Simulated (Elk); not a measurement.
# Density of states of Co by spin

Cobalt (Co) (space group P6₃/mmc, No. 194), a = 2.507 Å and c = 4.070 Å. Computed with PBE in Elk (18 × 18 × 10 k-points). Zero is the Fermi level. The minority spin is drawn downwards.

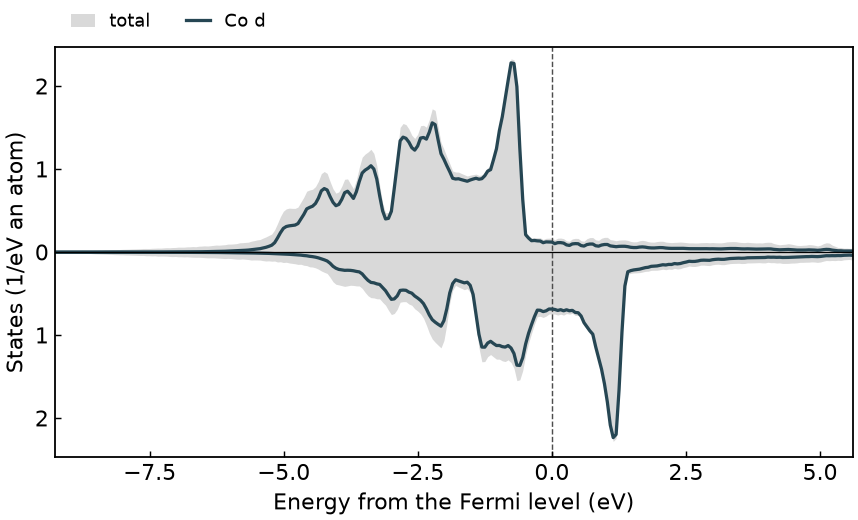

The two spins differ by 1.61 electrons an atom: a spin moment of 1.61 μB. At the Fermi level the majority spin has 0.17 and the minority spin 0.74 states per eV and atom, 4.4 times as many in the minority spin. Centres of the Co d states: −2.1 eV for the majority spin and −0.5 eV for the minority spin, so exchange splits them by 1.6 eV. Of the few simple magnetic orders tried, parallel moments have the lowest energy. The curves by orbital count only what lies inside spheres round the atoms.

Run time: 2.8 min on 4 threads of Arm Neoverse V1, shared host (Elk, PBE, LAPW, spin-polarised, Co, 2 atoms, k-mesh 18×18×10).
